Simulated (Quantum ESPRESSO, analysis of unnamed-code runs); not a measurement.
## V_O in MgO (Fm-3m): configuration coordinates (+1/0) (Quantum ESPRESSO)

How strongly does a change of charge (+1/0) at V_O couple to the lattice of MgO (Fm-3m)? Model: a cell of 54 host atoms with 1 O taken out.

Program: Quantum ESPRESSO 7.5. Level of theory: Quantum ESPRESSO plane-wave DFT, PBEsol, GBRV 1.5 PBEsol potentials; two charge states of a defect supercell and the line between their minima. Results are calculated unless marked as measured.

## 1. The starting structure

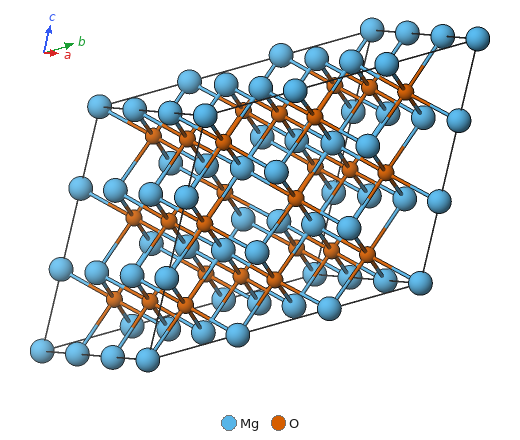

The starting structure, seen slightly off an axis (magnesium blue, oxygen orange). Bonds to atoms that aren't drawn are left out. Some periodic images of atoms are drawn too.

The cell holds 53 atoms: 27 Mg and 26 O. Cell: a = 8.941 Å, b = 8.941 Å, c = 8.941 Å, α = 60.0°, β = 60.0°, γ = 60.0°. It derives from MgO. Nearest the centre at fractional (0.500, 0.500, 0.500): Mg34 at 2.08 Å, Mg44 at 2.10 Å, Mg46 at 2.11 Å, Mg32 at 2.11 Å, Mg50 at 2.11 Å, Mg28 at 2.11 Å, O33 at 2.95 Å, O16 at 2.95 Å. The cell carries charge +1.

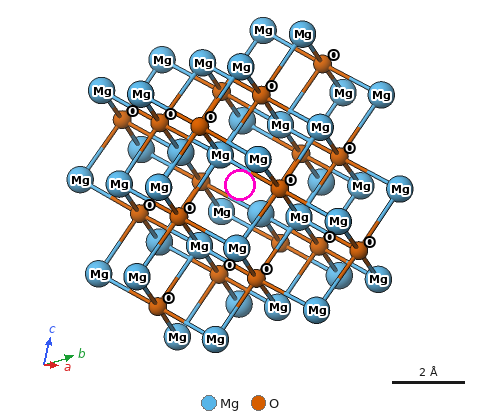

The atoms within 5 Å of the centre. A ring marks the centre wherever it is empty.

The host's cell was relaxed beforehand at this level; the supercell's shortest repeat is 8.9 Å, and it is sampled at the zone centre.

## 2. Relaxation at charge +1

Each charge is relaxed from slightly displaced atoms, without symmetry and at a held total moment; a net charge is offset by a uniform background.

pw.in

```
&CONTROL
  calculation = 'relax'
  prefix = 'pwscf'
  outdir = './tmp'
  pseudo_dir = './pseudo'
  tprnfor = .true.
  disk_io = 'low'
  nstep = 90
  forc_conv_thr = 0.00047
  etot_conv_thr = 0.0001
/
&SYSTEM
  ibrav = 0
  nat = 53
  ntyp = 2
  ecutwfc = 45
  ecutrho = 360
  nbnd = 221
  occupations = 'smearing'
  smearing = 'fd'
  degauss = 0.00073499
  nspin = 2
  starting_magnetization(1) = 0.05
  starting_magnetization(2) = 0.0833
  tot_magnetization = 1
  tot_charge = 1
  nosym = .true.
/
&ELECTRONS
  conv_thr = 5d-08
  electron_maxstep = 100
  mixing_beta = 0.3
/
&IONS
  ion_dynamics = 'bfgs'
/
ATOMIC_SPECIES
Mg    24.3050 mg_pbesol_v1.4.uspp.F.UPF
O     15.9990 o_pbesol_v1.2.uspp.F.UPF
CELL_PARAMETERS angstrom
   0.0000000000    6.3223203595    6.3223203595
   6.3223203595    0.0000000000    6.3223203595
   6.3223203595    6.3223203595    0.0000000000
ATOMIC_POSITIONS crystal
Mg     0.0000277321   -0.0006781370    0.0006810556
O      0.1660074243    0.1649731813    0.1662471814
Mg     0.0009346234   -0.0021024063    0.3355784331
O      0.1684071716    0.1657728928    0.4994216682
Mg    -0.0012635402    0.0011941389    0.6657226280
O      0.1637043838    0.1685432348    0.8331064045
Mg    -0.0014591755    0.3304229066   -0.0016003129
O      0.1657638047    0.5015464493    0.1645624527
Mg    -0.0033932657    0.3307554692    0.3362830967
O      0.1673825837    0.4995529138    0.4991690122
Mg     0.0000876222    0.3309241290    0.6654455525
O      0.1679267276    0.4968240254    0.8345903039
Mg     0.0003953981    0.6648866493    0.0017028581
O      0.1670058790    0.8331454462    0.1665895357
Mg     0.0031555102    0.6667350285    0.3303584694
O      0.1696630524    0.8306201206    0.4990425398
Mg     0.0040382484    0.6644369150    0.6673744999
O      0.1688618592    0.8325063638    0.8313149340
Mg     0.3342884910   -0.0011129732    0.0006650788
O      0.5001134229    0.1649502036    0.1699662057
Mg     0.3326937211    0.0009415625    0.3328737267
O      0.5004883851    0.1657127974    0.4981371948
Mg     0.3320556343   -0.0018624324    0.6706614583
O      0.4993465129    0.1625930449    0.8355216290
Mg     0.3352585338    0.3343904595   -0.0021560183
O      0.4983567822    0.5007687543    0.1675335553
Mg     0.3349297012    0.3307214563    0.3353516101
Mg     0.3339685815    0.3324115516    0.6668679525
O      0.4988987773    0.5010738875    0.8317913798
Mg     0.3360176297    0.6655318533    0.0000823962
O      0.5004183453    0.8321086316    0.1678340865
Mg     0.3327708695    0.6686132324    0.3338829865
O      0.4999399380    0.8293880523    0.5008825766
Mg     0.3343190369    0.6635458429    0.6649585775
O      0.5014816324    0.8298783989    0.8371774907
Mg     0.6682353480   -0.0003989843   -0.0010813509
O      0.8341316226    0.1675350036    0.1653797981
Mg     0.6647297614    0.0017490439    0.3328177945
O      0.8323488067    0.1682676737    0.4984827127
Mg     0.6690662237   -0.0019422584    0.6665733833
O      0.8323855666    0.1673330261    0.8328788577
Mg     0.6681248085    0.3327360459   -0.0041424588
O      0.8347913571    0.4943992809    0.1672172611
Mg     0.6656900737    0.3361581190    0.3323039451
O      0.8328367150    0.5034602821    0.4968504058
Mg     0.6645534058    0.3347967151    0.6686238024
O      0.8336694062    0.5022703754    0.8306836661
Mg     0.6663088927    0.6651423079    0.0002363223
O      0.8340515237    0.8355975986    0.1629170138
Mg     0.6680111103    0.6653538363    0.3342805838
O      0.8331049606    0.8322325318    0.4994532968
Mg     0.6658562668    0.6667654882    0.6665867284
O      0.8359737243    0.8346172711    0.8287786628
K_POINTS gamma
```

Started as:

```bash
OMP_NUM_THREADS=1 mpirun -n 4 pw.x -in pw.in > pw.out
```

Output:

```text
[shortened: banners, details of potentials and solvers, and blank lines are left out]
     gamma-point specific algorithms are used
     one sub-group per band group will be used
     scalapack distributed-memory algorithm (size of sub-group:  2*  2 procs)
     bravais-lattice index     =            0
     lattice parameter (alat)  =      16.8963  a.u.
     unit-cell volume          =    3410.7987 (a.u.)^3
     number of atoms/cell      =           53
     number of atomic types    =            2
     number of electrons       =       425.00 (up: 213.00, down: 212.00)
     number of Kohn-Sham states=          221
     kinetic-energy cutoff     =      45.0000  Ry
     charge density cutoff     =     360.0000  Ry
     scf convergence threshold =      5.0E-08
     mixing beta               =       0.3000
     number of iterations used =            8  plain     mixing
     energy convergence thresh.=      1.0E-04
     force convergence thresh. =      4.7E-04
     Exchange-correlation= SLA  PW   PSX  PSC
                           (   1   4  10   8   0   0   0)
     nstep                     =           90
     crystal axes: (cart. coord. in units of alat)
               a(1) = (   0.000000   0.707107   0.707107 )
               a(2) = (   0.707107   0.000000   0.707107 )
               a(3) = (   0.707107   0.707107   0.000000 )
     PseudoPot. # 1 for Mg read from file:
     mg_pbesol_v1.4.uspp.F.UPF
     Pseudo is Ultrasoft, Zval = 10.0
[...]
PseudoPot. # 2 for O  read from file:
     o_pbesol_v1.2.uspp.F.UPF
     Pseudo is Ultrasoft + core correction, Zval =  6.0
[...]
atomic species   valence    mass     pseudopotential
     Mg               10.00    24.30500     Mg( 1.00)
     O                 6.00    15.99900     O ( 1.00)
     Starting magnetic structure
     atomic species   magnetization
     Mg              0.050
     O               0.083
     No symmetry found
     site n.     atom                  positions (alat units)
         1        Mg     tau(   1) = (   0.0000021   0.0005012  -0.0004599  )
         2        O      tau(   2) = (   0.2342082   0.2349395   0.2340386  )
         3        Mg     tau(   3) = (   0.2358032   0.2379507  -0.0008257  )
         4        O      tau(   4) = (   0.4703636   0.4722263   0.2363010  )
[...]
number of k points=     1  Fermi-Dirac smearing, width (Ry)=  0.0007
                       cart. coord. in units 2pi/alat
        k(    1) = (   0.0000000   0.0000000   0.0000000), wk =   1.0000000
     Dense  grid:   196575 G-vectors     FFT dimensions: ( 108, 108, 108)
     Smooth grid:    69672 G-vectors     FFT dimensions: (  75,  75,  75)
     Check: negative core charge=   -0.000002
     Generating pointlists ...
     new r_m :   0.0953 (alat units)  1.6103 (a.u.) for type    1
     new r_m :   0.0953 (alat units)  1.6103 (a.u.) for type    2
     starting charge     417.8938, renormalised to     425.0000
     Self-consistent Calculation
     iteration #  1     ecut=    45.00 Ry     beta= 0.30
     total energy              =   -4222.04274538 Ry
     estimated scf accuracy    <      10.42601783 Ry
     total magnetization       =     1.00 Bohr mag/cell
     absolute magnetization    =     3.12 Bohr mag/cell
     iteration #  2     ecut=    45.00 Ry     beta= 0.30
     total energy              =   -4223.22695213 Ry
     estimated scf accuracy    <       1.09636821 Ry
     total magnetization       =     1.00 Bohr mag/cell
[...]
[... 65 further cycles ...]
[...]
iteration #  5     ecut=    45.00 Ry     beta= 0.30
     total energy              =   -4223.37478839 Ry
     estimated scf accuracy    <          2.5E-09 Ry
     total magnetization       =     1.00 Bohr mag/cell
     absolute magnetization    =     1.05 Bohr mag/cell
     iteration #  6     ecut=    45.00 Ry     beta= 0.30
     Magnetic moment per site  (integrated on atomic sphere of radius R)
     atom   1 (R=0.093)  charge=  8.1185  magn=  0.0001
     atom   2 (R=0.093)  charge=  5.6136  magn=  0.0005
     atom   3 (R=0.093)  charge=  8.1130  magn=  0.0012
     atom   4 (R=0.093)  charge=  5.6136  magn=  0.0005
[...]
End of self-consistent calculation
 ------ SPIN UP ------------
          k = 0.0000 0.0000 0.0000 (  8631 PWs)   bands (ev):
   -64.5270 -64.5257 -64.5249 -64.5245 -64.5243 -64.5229 -64.3351 -64.3327
   -64.3322 -64.3319 -64.3318 -64.3316 -64.3313 -64.3305 -64.3300 -64.3290
   -64.3289 -64.3284 -64.2491 -64.2489 -64.2465 -64.2460 -64.2460 -64.2460
   -64.2459 -64.2454 -64.1768 -31.5600 -31.5505 -31.5495 -31.5487 -31.5439
[...]
------ SPIN DOWN ----------
          k = 0.0000 0.0000 0.0000 (  8631 PWs)   bands (ev):
   -64.5169 -64.5156 -64.5148 -64.5144 -64.5142 -64.5128 -64.3339 -64.3315
   -64.3310 -64.3308 -64.3306 -64.3304 -64.3301 -64.3293 -64.3288 -64.3278
   -64.3277 -64.3272 -64.2490 -64.2489 -64.2464 -64.2460 -64.2459 -64.2459
   -64.2459 -64.2453 -64.1767 -31.5403 -31.5319 -31.5310 -31.5302 -31.5257
[...]
the spin up/dw Fermi energies are    10.2583    9.0102 ev
!    total energy              =   -4223.37478839 Ry
     estimated scf accuracy    <          1.1E-10 Ry
     smearing contrib. (-TS)   =       0.00000000 Ry
     internal energy E=F+TS    =   -4223.37478839 Ry
     The total energy is F=E-TS. E is the sum of the following terms:
     one-electron contribution =   -2405.77048416 Ry
     hartree contribution      =    1321.87791063 Ry
     xc contribution           =    -642.35596156 Ry
     ewald contribution        =   -2497.12625329 Ry
     total magnetization       =     1.00 Bohr mag/cell
     absolute magnetization    =     1.05 Bohr mag/cell
     convergence has been achieved in   6 iterations
     Forces acting on atoms (cartesian axes, Ry/au):
     atom    1 type  1   force =    -0.00006571    0.00009994   -0.00007175
     atom    2 type  2   force =    -0.00015662    0.00006013    0.00007859
     atom    3 type  1   force =     0.00023524    0.00029711   -0.00004326
     atom    4 type  2   force =    -0.00004972   -0.00002136    0.00001809
[...]
Total force =     0.002322     Total SCF correction =     0.000036
     Energy error            =      1.3E-05 Ry
     Gradient error          =      5.4E-04 Ry/Bohr
     number of scf cycles    =  11
     number of bfgs steps    =  10
     energy             old  =   -4223.3747756061 Ry
     energy             new  =   -4223.3747883923 Ry
     CASE: energy            _new < energy            _old
     new trust radius        =       0.0018463292 bohr
     new conv_thr            =       0.0000000005 Ry
ATOMIC_POSITIONS (crystal)
Mg               0.0003020899       -0.0005948910       -0.0003073923
O                0.1666779228        0.1657957335        0.1662706073
Mg               0.0002894106       -0.0005774799        0.3326163215
O                0.1666884495        0.1658200125        0.5004424510
[...]
Check: negative core charge=   -0.000002
     Generating pointlists ...
     Self-consistent Calculation
     iteration #  1     ecut=    45.00 Ry     beta= 0.30
     total energy              =   -4223.37479567 Ry
     estimated scf accuracy    <       0.00000368 Ry
     total magnetization       =     1.00 Bohr mag/cell
     absolute magnetization    =     1.05 Bohr mag/cell
     iteration #  2     ecut=    45.00 Ry     beta= 0.30
     total energy              =   -4223.37479560 Ry
     estimated scf accuracy    <       0.00000081 Ry
     total magnetization       =     1.00 Bohr mag/cell
[...]
iteration #  5     ecut=    45.00 Ry     beta= 0.30
     total energy              =   -4223.37479569 Ry
     estimated scf accuracy    <          1.5E-09 Ry
     total magnetization       =     1.00 Bohr mag/cell
     absolute magnetization    =     1.05 Bohr mag/cell
     iteration #  6     ecut=    45.00 Ry     beta= 0.30
     Magnetic moment per site  (integrated on atomic sphere of radius R)
     atom   1 (R=0.093)  charge=  8.1185  magn=  0.0001
     atom   2 (R=0.093)  charge=  5.6137  magn=  0.0005
     atom   3 (R=0.093)  charge=  8.1130  magn=  0.0012
     atom   4 (R=0.093)  charge=  5.6136  magn=  0.0005
[...]
End of self-consistent calculation
 ------ SPIN UP ------------
          k = 0.0000 0.0000 0.0000 (  8631 PWs)   bands (ev):
   -64.5250 -64.5236 -64.5235 -64.5230 -64.5224 -64.5218 -64.3352 -64.3325
   -64.3323 -64.3323 -64.3320 -64.3318 -64.3317 -64.3306 -64.3304 -64.3292
   -64.3291 -64.3288 -64.2505 -64.2503 -64.2476 -64.2475 -64.2474 -64.2474
   -64.2473 -64.2471 -64.1733 -31.5583 -31.5482 -31.5480 -31.5475 -31.5420
[...]
------ SPIN DOWN ----------
          k = 0.0000 0.0000 0.0000 (  8631 PWs)   bands (ev):
   -64.5148 -64.5134 -64.5134 -64.5130 -64.5123 -64.5117 -64.3340 -64.3313
   -64.3312 -64.3311 -64.3308 -64.3306 -64.3305 -64.3294 -64.3292 -64.3280
   -64.3279 -64.3276 -64.2504 -64.2503 -64.2476 -64.2475 -64.2474 -64.2473
   -64.2473 -64.2471 -64.1731 -31.5386 -31.5296 -31.5294 -31.5290 -31.5238
[...]
the spin up/dw Fermi energies are    10.2563    9.0083 ev
!    total energy              =   -4223.37479569 Ry
     estimated scf accuracy    <          1.2E-10 Ry
     smearing contrib. (-TS)   =       0.00000000 Ry
     internal energy E=F+TS    =   -4223.37479569 Ry
     The total energy is F=E-TS. E is the sum of the following terms:
     one-electron contribution =   -2405.68276574 Ry
     hartree contribution      =    1321.83397025 Ry
     xc contribution           =    -642.35570747 Ry
     ewald contribution        =   -2497.17029273 Ry
     total magnetization       =     1.00 Bohr mag/cell
     absolute magnetization    =     1.05 Bohr mag/cell
     convergence has been achieved in   6 iterations
     Forces acting on atoms (cartesian axes, Ry/au):
     atom    1 type  1   force =    -0.00003193    0.00004210   -0.00006492
     atom    2 type  2   force =    -0.00002783    0.00008814    0.00014833
     atom    3 type  1   force =     0.00008655    0.00020417   -0.00008086
     atom    4 type  2   force =    -0.00015642   -0.00006951    0.00011025
[...]
Total force =     0.001623     Total SCF correction =     0.000033
     Energy error            =      7.3E-06 Ry
     Gradient error          =      3.6E-04 Ry/Bohr
     bfgs converged in  12 scf cycles and  11 bfgs steps
     (criteria: energy <  1.0E-04 Ry, force <  4.7E-04 Ry/Bohr)
     End of BFGS Geometry Optimization
     Final energy             =   -4223.3747956914 Ry
Begin final coordinates
ATOMIC_POSITIONS (crystal)
Mg               0.0003020899       -0.0005948910       -0.0003073923
O                0.1666779228        0.1657957335        0.1662706073
Mg               0.0002894106       -0.0005774799        0.3326163215
O                0.1666884495        0.1658200125        0.5004424510
[...]
End final coordinates
   JOB DONE.
```

Wall time 8.3 min (4 MPI ranks of Arm Neoverse V1, shared host); peak memory 1.6 GiB.

The steps of the relaxation:

| step | energy less that of the first step (eV) |
| --- | --- |
| 0 | 0.0000 |
| 1 | -0.5272 |
| 2 | -0.7836 |
| 3 | -0.8373 |
| 4 | -0.8536 |
| 5 | -0.8601 |
| 6 | -0.8615 |
| 7 | -0.8626 |
| 8 | -0.8631 |
| 9 | -0.8634 |
| 10 | -0.8636 |
| 11 | -0.8637 |

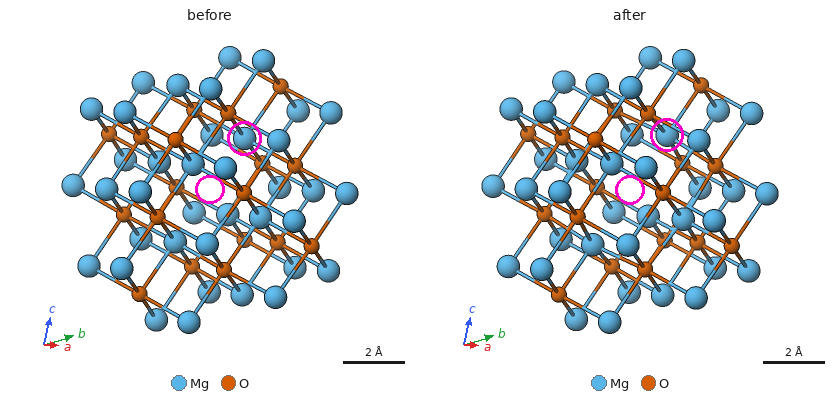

Before and after: the atoms that start within 5 Å of the centre. Mg34, which moves most, is ringed if it is among them. A ring with no atom in it marks the empty centre.

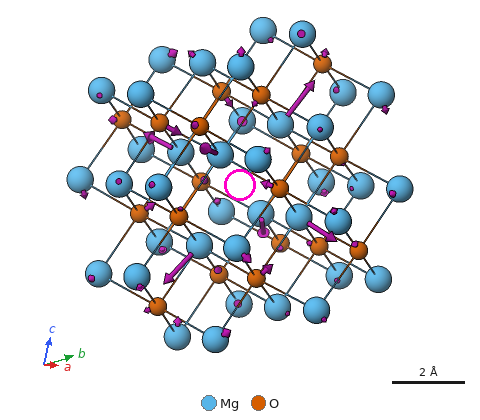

Displacements in the relaxation near the centre, exaggerated; the longest in the cell stands for 0.13 Å. A ring marks the centre wherever it is empty.

The atoms that moved most (Å):

| atom | dx | dy | dz | length |
| --- | --- | --- | --- | --- |
| Mg34 | 0.130 | 0.006 | 0.011 | 0.130 |
| Mg44 | -0.122 | 0.013 | -0.014 | 0.123 |
| Mg46 | -0.028 | 0.105 | 0.002 | 0.109 |
| Mg28 | -0.001 | -0.005 | -0.106 | 0.106 |
| Mg32 | -0.021 | -0.103 | -0.011 | 0.106 |
| Mg50 | -0.004 | -0.014 | 0.104 | 0.105 |
| O24 | 0.006 | -0.027 | 0.045 | 0.053 |
| O43 | 0.044 | -0.012 | 0.007 | 0.046 |

Levels next to the filling edge at the end (bands from 1, the run's own zero):

| spin | band | energy (eV) | filled by count |
| --- | --- | --- | --- |
| up | 209 | 7.162 | yes |
| up | 210 | 7.557 | yes |
| up | 211 | 7.557 | yes |
| up | 212 | 7.557 | yes |
| up | 213 | 9.101 | yes |
| up | 214 | 12.723 | no |
| up | 215 | 14.254 | no |
| up | 216 | 14.255 | no |
| up | 217 | 14.256 | no |
| up | 218 | 15.102 | no |
| down | 208 | 7.165 | yes |
| down | 209 | 7.166 | yes |
| down | 210 | 7.564 | yes |
| down | 211 | 7.564 | yes |
| down | 212 | 7.564 | yes |
| down | 213 | 10.428 | no |
| down | 214 | 12.914 | no |
| down | 215 | 14.718 | no |
| down | 216 | 14.718 | no |
| down | 217 | 14.719 | no |

First to last step the energy falls by 0.864 eV; the largest move, 0.13 Å, is that of Mg34.

(Continued in part 2 of 2.)

[Logs are printed without paths, hosts, clocks, repeated set-up lines and the standing remarks that a program may print on its own settings, such as how far it seeks lower states.]

[Hosts, paths, dates, database ids (printed as entryN), source tags and the programs' standing remarks are cut or masked in the printed files.]
